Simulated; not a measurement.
# Optical response of germanium

Germanium (Ge) in the cubic space group Fd3̄m; a = 5.658 Å. The program computed the response with r²SCAN, from independent transitions between the bands, on a mesh of 10 × 10 × 10 k-points with the bands interpolated in between, with Gaussian lines of 0.17 eV full width.

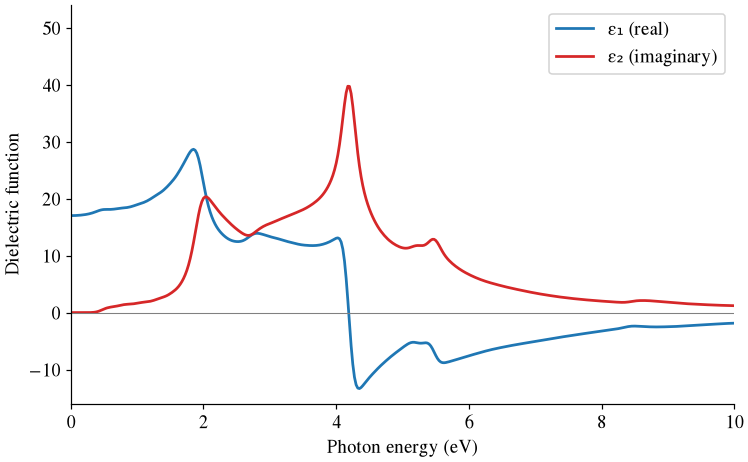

With the ions held still, the dielectric constant at zero frequency is 17.03; its root, 4.13, is the refractive index between the lattice vibrations and the gap. ε₂ is largest at 4.2 eV, where it reaches 39.8, with a further clear peak at 2.0 eV. ε₁ turns negative at 4.2 eV. The smallest vertical gap is 0.44 eV.

Local fields are left out. The gap of r²SCAN is as a rule too small: direct transitions that show just above it here may need more energy in the real crystal.

Cost of the run (SCF, optical response and bands, r2SCAN, Ge, 2 atoms, k-mesh 7×7×7, cutoff 500 eV, dense mesh 10×10×10): 21 s of wall time on 4 threads of Arm Neoverse N1, shared host.
